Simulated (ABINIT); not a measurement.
## How C absorbs and reflects light

Aim: the dielectric function of C, and the optical constants that follow from it.

Program: ABINIT 10.8.3. Level of theory: DFT, PBE, plane waves with norm-conserving potentials (PseudoDojo), scalar-relativistic, independent-particle linear optical response without local fields. Results are calculated unless marked as measured.

### Step 1. Starting point

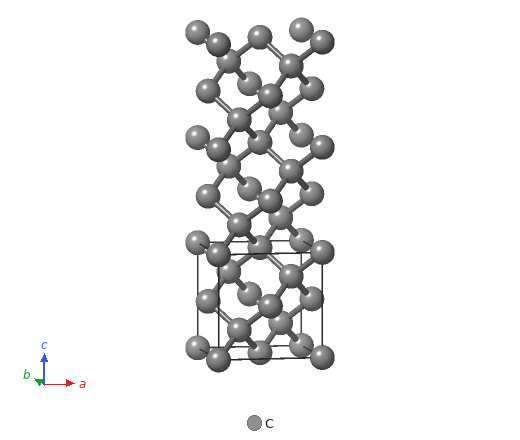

The cell as given, slightly off an axis (carbon grey). 1×1×3 cells are drawn. This picture shows the conventional cell, with its axes. Bonds to atoms that aren't drawn are left out. Some periodic images of atoms are drawn too.

### Step 2. Ground state, bands and velocity matrix elements

The self-consistent density comes first; it also tells whether there is a gap, which decides the occupations and the need for a Drude term.

This step: DFT, PBE, plane waves with norm-conserving potentials (PseudoDojo), scalar-relativistic, ground state, bands at fixed density and velocity matrix elements (ABINIT 10.8.3).

Input file run.abi:

```
# ground state, bands on a dense mesh, and the derivatives d/dk of the wave functions
ndtset 3

ngkpt1 11 11 11
shiftk1 0.0 0.0 0.0
tolvrs1 1.0d-12
nband1 8
prtden1 1

iscf2 -2
getden2 1
ngkpt2 17 17 17
shiftk2 0.0 0.0 0.0
kptopt2 1
nband2 16
nbdbuf2 4
tolwfr2 1.0d-14

optdriver3 8
wfk_task3 "wfk_ddk"
prtevk3 1
getwfk3 2
getden3 1
iscf3 -2
ngkpt3 17 17 17
shiftk3 0.0 0.0 0.0
kptopt3 1
nband3 16

nshiftk 1
occopt 3
tsmear 0.001837
ecut 35.0
nstep 80
iomode 3
chksymbreak 0
chkprim 0
chksymtnons 0
acell 3*1.0 Angstrom
rprim
  0.000000000000 1.783370000000 1.783370000000
  1.783370000000 0.000000000000 1.783370000000
  1.783370000000 1.783370000000 0.000000000000
natom 2
ntypat 1
znucl 6
typat 1 1
xred
  0.750000000000 0.750000000000 0.750000000000
  0.500000000000 0.500000000000 0.500000000000
pseudos "C.upf"
```

Command:

```bash
mpirun -n 4 abinit run.abi
```

Numbers of over 12 decimals in the logs are rounded to 6 here.

The log of the run:

```text
DATASET    1 : space group Fd -3 m (#227); Bravais cF (face-center cubic)
 DATASET    2 : space group Fd -3 m (#227); Bravais cF (face-center cubic)
 DATASET    3 : space group Fd -3 m (#227); Bravais cF (face-center cubic)
            ngfft          27      27      27
                         0.00451    0.01803    0.01803    0.01803    0.01803    0.01803
                         0.01803    0.01803    0.01803    0.00902    0.00451    0.01803
                         0.01803    0.01803    0.01803    0.01803    0.01803    0.00902
                         0.00451    0.01803    0.01803    0.01803    0.01803    0.00902
                         0.00451    0.01803    0.01803    0.00902    0.00451    0.00902
                         0.01803    0.03606    0.03606    0.03606    0.01803    0.03606
                         0.03606    0.03606    0.03606    0.01803    0.01803    0.03606
                         0.00163    0.00163    0.00163    0.00122    0.00488    0.00488
                         0.00488    0.00488    0.00488    0.00488    0.00488    0.00488
                         0.00488    0.00488    0.00488    0.00488    0.00488    0.00488
                         0.00244    0.00122    0.00488    0.00488    0.00488    0.00488
                         0.00488    0.00488    0.00488    0.00488    0.00488    0.00488
                         0.00488    0.00488    0.00244    0.00122    0.00488    0.00488
                         0.00488    0.00488    0.00488    0.00488    0.00488    0.00488
                         0.00163    0.00163    0.00163    0.00122    0.00488    0.00488
                         0.00488    0.00488    0.00488    0.00488    0.00488    0.00488
[...]
== DATASET  1 ==================================================================
 Real(R)+Recip(G) space primitive vectors, cartesian coordinates (Bohr,Bohr^-1):
 R(1)=  0.0000000  3.3700809  3.3700809  G(1)= -0.1483644  0.1483644  0.1483644
 R(2)=  3.3700809  0.0000000  3.3700809  G(2)=  0.1483644 -0.1483644  0.1483644
 R(3)=  3.3700809  3.3700809  0.0000000  G(3)=  0.1483644  0.1483644 -0.1483644
 Unit cell volume ucvol=  7.6551017E+01 bohr^3
 Angles (23,13,12)=  6.00000000E+01  6.00000000E+01  6.00000000E+01 degrees
 getcut: wavevector=  0.0000  0.0000  0.0000  ngfft=  27  27  27
     iter   Etot(hartree)      deltaE(h)  residm     vres2
 ETOT  1  -12.020419024732    -1.202E+01 1.472E-01 3.418E+01
 ETOT  2  -12.037026874448    -1.661E-02 4.091E-04 1.245E-01
 ETOT  3  -12.037039549214    -1.267E-05 2.595E-05 3.835E-03
 ETOT  4  -12.037039851832    -3.026E-07 1.572E-06 5.005E-05
 ETOT  5  -12.037039854797    -2.966E-09 9.221E-08 6.764E-08
 ETOT  6  -12.037039854801    -3.650E-12 3.266E-08 1.670E-10
 ETOT  7  -12.037039854801     0.000E+00 2.089E-09 7.510E-13
 At SCF step    7       vres2   =  7.51E-13 < tolvrs=  1.00E-12 =>converged.
 Cartesian components of stress tensor (hartree/bohr^3)
  sigma(1 1)= -4.77277987E-06  sigma(3 2)=  0.00000000E+00
  sigma(2 2)= -4.77277987E-06  sigma(3 1)=  0.00000000E+00
  sigma(3 3)= -4.77277987E-06  sigma(2 1)=  0.00000000E+00
 Mean square residual over all n,k,spin=   11.668E-12; max=  20.889E-10
 Fermi (or HOMO) energy (hartree) =   0.47783   Average Vxc (hartree)=  -0.49369
 Eigenvalues (hartree) for nkpt=  56  k points:
 kpt#   1, nband=  8, wtk=  0.00075, kpt=  0.0000  0.0000  0.0000 (reduced coord)
  -0.41146    0.37842    0.37842    0.37842    0.58506    0.58506    0.58506    0.86806
   2.00000    2.00000    2.00000    2.00000    0.00000    0.00000    0.00000    0.00000
kinetic             :  8.47074374778048E+00
hartree             :  9.65791281229137E-01
xc                  : -4.33989444692220E+00
Ewald energy        : -1.27873442426994E+01
psp_core            :  9.01561743076947E-01
local_psp           : -4.68318532474170E+00
non_local_psp       : -5.64712612524194E-01
internal            : -1.20370398548009E+01
'-kT*entropy'       :  5.99089845307299E-16
total_energy        : -1.20370398548009E+01
total_energy_eV     : -3.27544540747255E+02
 Cartesian components of stress tensor (hartree/bohr^3)
  sigma(1 1)= -4.77277987E-06  sigma(3 2)=  0.00000000E+00
  sigma(2 2)= -4.77277987E-06  sigma(3 1)=  0.00000000E+00
  sigma(3 3)= -4.77277987E-06  sigma(2 1)=  0.00000000E+00
-Cartesian components of stress tensor (GPa)         [Pressure=  1.4042E-01 GPa]
== DATASET  2 ==================================================================
 Real(R)+Recip(G) space primitive vectors, cartesian coordinates (Bohr,Bohr^-1):
 R(1)=  0.0000000  3.3700809  3.3700809  G(1)= -0.1483644  0.1483644  0.1483644
 R(2)=  3.3700809  0.0000000  3.3700809  G(2)=  0.1483644 -0.1483644  0.1483644
 R(3)=  3.3700809  3.3700809  0.0000000  G(3)=  0.1483644  0.1483644 -0.1483644
 Unit cell volume ucvol=  7.6551017E+01 bohr^3
 Angles (23,13,12)=  6.00000000E+01  6.00000000E+01  6.00000000E+01 degrees
 getcut: wavevector=  0.0000  0.0000  0.0000  ngfft=  27  27  27
 Mean square residual over all n,k,spin=   37.379E-16; max=  99.993E-16
 Eigenvalues (hartree) for nkpt= 165  k points:
 kpt#   1, nband= 16, wtk=  0.00020, kpt=  0.0000  0.0000  0.0000 (reduced coord)
  -0.41146    0.37842    0.37842    0.37842    0.58506    0.58506    0.58506    0.86806
   1.08739    1.36534    1.36534    1.39370    1.39370    1.39370    1.65749    2.11525
== DATASET  3 ==================================================================
            ngfft          27      27      27
[...]
0.00488    0.00488    0.00488    0.00488    0.00488    0.00488
                         0.00163    0.00163    0.00163    0.00122    0.00488    0.00488
                         0.00488    0.00488    0.00488    0.00488    0.00488    0.00488
                         0.00488    0.00488    0.00488    0.00488    0.00488    0.00488
                         0.00244    0.00122    0.00488    0.00488    0.00488    0.00488
                         0.00488    0.00488    0.00488    0.00488    0.00488    0.00488
                         0.00488    0.00488    0.00244    0.00122    0.00488    0.00488
                         0.00488    0.00488    0.00488    0.00488    0.00488    0.00488
[shortened to cell, iterations, levels, energies and stress; the echo of variables, forces, comments, warnings and credits are left out]
```

It took 11 s on 4 MPI ranks of Intel Xeon Platinum 8488C (Sapphire Rapids), shared host; peak memory 0.1 GiB; 44 s of CPU time.

Numbers from this step:

- total energy: -12.04 Ha
- gap on the k-mesh: 4.183 eV
- direct gap on the mesh: 5.623 eV

There is a gap, 4.18 eV on this mesh (points off the mesh can give less), so no carriers' term is needed.

### Step 3. Optical response

The spectrum is a sum over vertical transitions between filled and empty bands at the fixed density, so many empty bands are needed.

This step: DFT, PBE, plane waves with norm-conserving potentials (PseudoDojo), scalar-relativistic, independent-particle linear optical response without local fields (ABINIT 10.8.3).

Input file optic.abi:

```
&FILES
 ddkfile_1 = 'runo_DS3_1_EVK.nc',
 ddkfile_2 = 'runo_DS3_2_EVK.nc',
 ddkfile_3 = 'runo_DS3_3_EVK.nc',
 wfkfile = 'runo_DS2_WFK.nc'
/
&PARAMETERS
 broadening = 0.001837,
 domega = 0.0020212,
 maxomega = 0.80849,
 scissor = 0.0,
 tolerance = 0.002,
 nband_sum = 12
/
&COMPUTATIONS
 num_lin_comp = 1,
 lin_comp = 11,
 num_nonlin_comp = 0,
 num_linel_comp = 0,
 num_nonlin2_comp = 0
/
```

Command:

```bash
optic optic.abi
```

The log of the run:

```text

 OPTIC has originally been developed by
 S. Sharma, J. K. Dewhurst and C. Ambrosch-Draxl, Phys. Rev. B 67, 165332 (2003), and
 S. Sharma and C. Ambrosch-Draxl, Physica Scripta T 109 (2004).

 rprimd(bohr)      =   0.00000   3.37008   3.37008
                       3.37008   0.00000   3.37008
                       3.37008   3.37008   0.00000
 natom             =       2
 nkpt,mband        =     165      16
 ecut              =  35.00000 Ha
 newocc: new Fermi energy is       0.466266 , with nelect=      8.000000, Number of bisection calls: 6
 Fermi level: 12.6878  (eV)

 fermie            =   0.46627 Ha  12.68775 eV
 Scissor shift     =   0.00000 Ha
 Tolerance on closeness to singularities     =   0.00200 Ha
 Smearing factor      =   0.00184 Ha
 Will use the antiresonant approximation (meaning that the antiresonant terms are neglected)
 Will not perform the bands decomposition
 linear coeffs to be calculated :
 11
 non-linear coeffs to be calculated :

 electronic part of electro-optic coeffs to be calculated :

 non-linear coeffs (V2) to be calculated :

 linear optic matrix elements will be printed :0
 optic : Call pmat2cart
 No scissor shift to be applied. Returning to main optic routine.
 optic : Call linopt
  linopt            1           1
 calculated the component:           1           1   of dielectric function
  with broadening:         (0.000000,1.83700000000000009E-003)
 and scissors shift:   0.000000
 energy window:   56.057103      eV   2.060061      Ha
 optic : Call nlinopt
 optic : Call linelop
 optic : Call nonlinopt

================================================================================

 Calculation completed.
-
program: optic
version: 10.8.3
start_datetime:
end_datetime:
overall_cpu_time:           0.1
overall_wall_time:           0.1
mpi_procs: 1
omp_threads: 1
...
```

Elapsed: 0.72 s, on 1 thread; peak memory 0.05 GiB.

This step gave:

```
electronic dielectric constant ε∞, mean over x, y and z (by symmetry where fewer were run) : 5.856
```

The Im ε, E ∥ x has structure finer than the step of the table below, so its rows give means over 2 eV, whole bins alone (the curve runs from 0.0550 to 21.9 eV). Peaks (eV: height): 10.3: 14.8, 11.1: 37.6, 11.8: 28.0, 13.6: 12.7.

Sum at mesh points, not converged in k; values under the direct gap are tails of Lorentzian lines. Im ε, E ∥ x against photon energy; means over each step:

| photon energy (eV) | Im ε, E ∥ x |
| --- | --- |
| 2 | 0.0102 |
| 4 | 0.0330 |
| 6 | 1.60 |
| 8 | 3.90 |
| 10 | 8.47 |
| 12 | 14.2 |
| 14 | 6.17 |
| 16 | 3.50 |
| 18 | 1.67 |
| 20 | 1.04 |

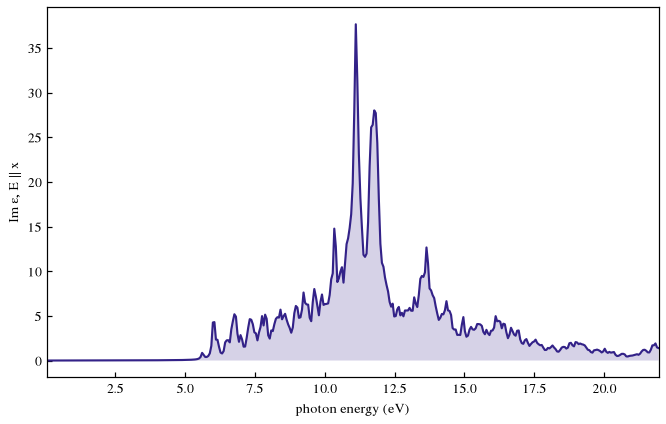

Im ε, E ∥ x against photon energy.

The reflectivity at normal incidence, E ∥ x has structure finer than the step of the table below, so its rows give means over 2 eV, whole bins alone (the curve runs from 0.0550 to 21.9 eV). Peaks (eV: height): 12.0: 72.8, 14.6: 66.7, 17.0: 65.0, 17.9: 67.0, 19.5: 63.7, 20.5: 68.0, 20.8: 63.9.

Sum at mesh points, not converged in k. Reflectivity at normal incidence, E ∥ x against photon energy; means over each step:

| photon energy (eV) | reflectivity at normal incidence, E ∥ x (%) |
| --- | --- |
| 2 | 17.8 |
| 4 | 19.9 |
| 6 | 25.2 |
| 8 | 27.7 |
| 10 | 35.5 |
| 12 | 57.7 |
| 14 | 51.5 |
| 16 | 48.9 |
| 18 | 54.2 |
| 20 | 55.0 |

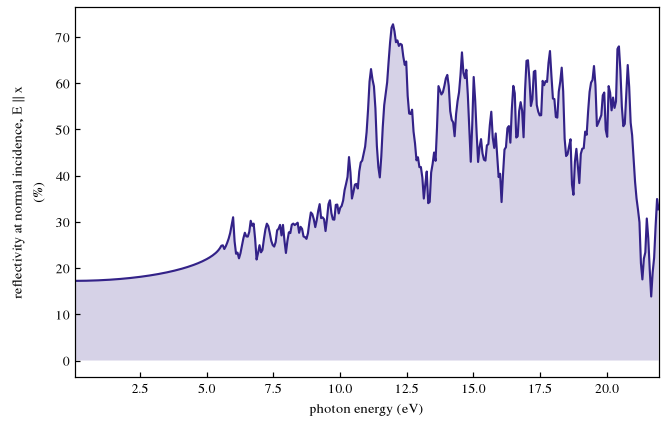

Reflectivity at normal incidence, E ∥ x, plotted against photon energy.

The loss function −Im 1/ε at q → 0, E ∥ x has structure finer than the step of the table below, so its rows give means over 2 eV, whole bins alone (the curve runs from 0.0550 to 21.9 eV). Peaks (eV: height): 18.7: 0.472, 20.0: 0.407, 21.2: 1.31, 21.6: 1.09.

Sum at mesh points, not converged in k; values under the direct gap are tails of Lorentzian lines. Loss function −Im 1/ε at q → 0, E ∥ x against energy loss; means over each step:

| energy loss (eV) | loss function −Im 1/ε at q → 0, E ∥ x |
| --- | --- |
| 2 | 2.7e-4 |
| 4 | 6.9e-4 |
| 6 | 0.0188 |
| 8 | 0.0401 |
| 10 | 0.0416 |
| 12 | 0.0698 |
| 14 | 0.120 |
| 16 | 0.181 |
| 18 | 0.249 |
| 20 | 0.361 |

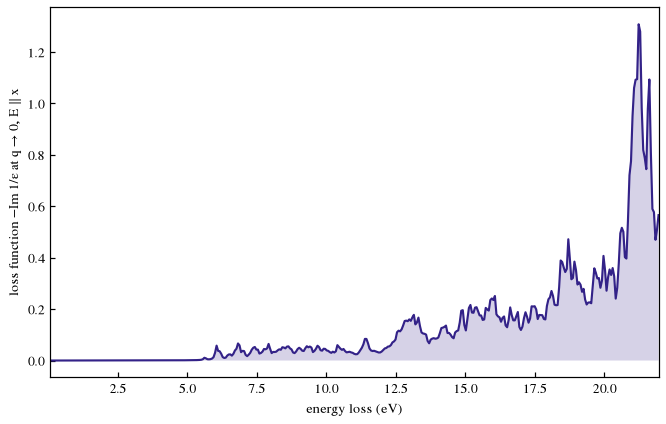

Loss function −Im 1/ε at q → 0, E ∥ x, plotted against energy loss.

From ε follow the optical constants at some laser and lamp lines:

| wavelength (nm) | n | k | R (%) | 1/α |
| --- | --- | --- | --- | --- |
| 1064 | 2.43 | 0.001 | 17.4 | 77 µm |
| 800 | 2.44 | 0.001 | 17.6 | 43 µm |
| 532 | 2.47 | 0.002 | 18.0 | 18 µm |
| 365 | 2.54 | 0.004 | 18.9 | 7.0 µm |
| 308 | 2.60 | 0.006 | 19.8 | 4.2 µm |
| 248 | 2.76 | 0.012 | 21.9 | 1.7 µm |
| 193 | 3.17 | 0.289 | 27.4 | 53 nm |

Below the direct gap, k and the depth come from the tails of the Lorentzian lines, not from transitions.

Rows near the edge hang on the gap, which this functional as a rule makes too small, and phonon-assisted absorption is left out.

### Step 4. Summary of results

| Quantity | Value |
| --- | --- |
| electronic dielectric constant ε∞, mean over x, y and z (by symmetry where fewer were run) (independent particles) | 5.86 |

**Reading.** At this level (PBE, independent particles) C has ε∞ = 5.86 and n = 2.43 at 1550 nm. On the mesh the gap is 4.18 eV and the least direct gap 5.62 eV, so on this mesh the band edges lie at different points. Excitons and phonon-assisted transitions are missing, and so are local fields; PBE gaps are as a rule too small, which pulls the onset down and ε∞ up. The sum runs over mesh points 0.18 Å⁻¹ apart with no interpolation, so peaks are partly noise of the mesh and static values carry its error. Besides steps told in other documents, this task had 1 run with a known fault of program or setting; those not told in a step above aren't shown.

[Logs are printed without paths, hosts, clocks, repeated set-up lines and the standing remarks that a program may print on its own settings, such as how far it seeks lower states.]

[Hosts, paths, dates, database ids (printed as entryN), source tags and the programs' standing remarks are cut or masked in the printed files.]
